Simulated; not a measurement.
# Single-point calculation of CH4B2O

CH4B2O, computed with RKS PBE0-D4/def2-TZVPP.

The geometry comes from this level: PBE0-D4/def2-TZVP.

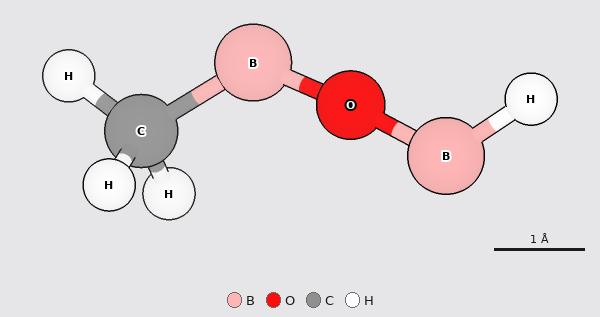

*The input geometry (ball-and-stick view, seen at an oblique angle).*

## The input
```yaml
crystal:
  periodic: [false, false, false]
  atoms:
    - {symbol: B, position_ang: [-1.187504, -1.258853, 0.464998]}
    - {symbol: O, position_ang: [-0.656673, -0.112353, 0.085829]}
    - {symbol: B, position_ang: [-0.050050, 0.981039, -0.269749]}
    - {symbol: C, position_ang: [1.454100, 1.308096, -0.196678]}
    - {symbol: H, position_ang: [-2.363965, -1.470976, 0.389447]}
    - {symbol: H, position_ang: [1.758545, 1.236564, 0.856257]}
    - {symbol: H, position_ang: [1.737866, 2.283194, -0.584524]}
    - {symbol: H, position_ang: [1.999761, 0.525241, -0.740392]}
basis:
  gaussian: {orbitals: def2-TZVPP}
hamiltonian: {xc: pbe0, dispersion: d4}
output: {orbitals: {seedname: orbitals}}
```

Hardware: 2 threads of Intel Xeon, 11 GiB of memory available, shared host.

Run as:
```bash
dft run in.yaml --threads 2 --pin off --events-out ev --progress --plain --max-ram 4352MiB
```

## What the program printed
```
Functional definition: PBE0
  name "PBE0"
  cite "Adamo & Barone, J. Chem. Phys. 110, 6158 (1999) doi:10.1063/1.478522"
  cite "Perdew, Burke & Ernzerhof, Phys. Rev. Lett. 77, 3865 (1996) doi:10.1103/PhysRevLett.77.3865"
  parent pbe
  parameter a = 0.25
  parameter kappa = 0.804
  parameter beta = 0.06672455060314922
  exchange = (1 - a)*pbe_x(kappa = kappa, mu = beta*pi^2/3) + a*exact_x
  correlation = pbe_c(beta = beta)
905 factors; their error is unknown
mean field evaluation 1: about -4487.9604 eV, gradient 6.2e1 eV
mean field evaluation 2: about -4477.8675 eV, gradient 9.0e1 eV
mean field evaluation 4: about -4494.4911 eV, gradient 1.7e1 eV
mean field evaluation 8: about -4495.5947 eV, gradient 2.0e-1 eV
mean field evaluation 16: about -4495.5945 eV, gradient 3.2e-5 eV
mean field -4495.59445231 eV, -165.2100488989 hartree, gradient 3.2e-5 eV, S^2 0.000000; 0 other end points of the search recorded, 0 dependent functions left out
reference -4495.59448486 eV, -165.2100500951 hartree; 14, 14 occupied and 166, 166 virtual orbitals, 905 factors
Total energy: -4495.69447692 eV, -165.2137247357 hartree
```

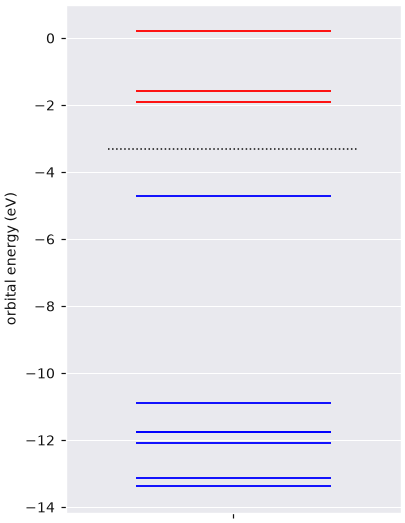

*Orbital energies near the frontier; the dotted line parts filled from empty levels, and levels within 0.02 eV of each other stand side by side.*

Highest filled −4.71 eV, lowest empty −1.91 eV, 2.80 eV apart.

## Results in brief

| quantity | value |
| --- | --- |
| outcome | converged |
| total energy | −4495.6945 eV |
| mean-field energy | −4495.5945 eV |
| dispersion energy | −0.1000 eV |
| SCF solution under orbital rotations | stable |
| HOMO | −4.71 eV |
| LUMO | −1.91 eV |
| wall time | 1.1 s (CPU time 2 s) |
| peak memory | 0.34 GiB |
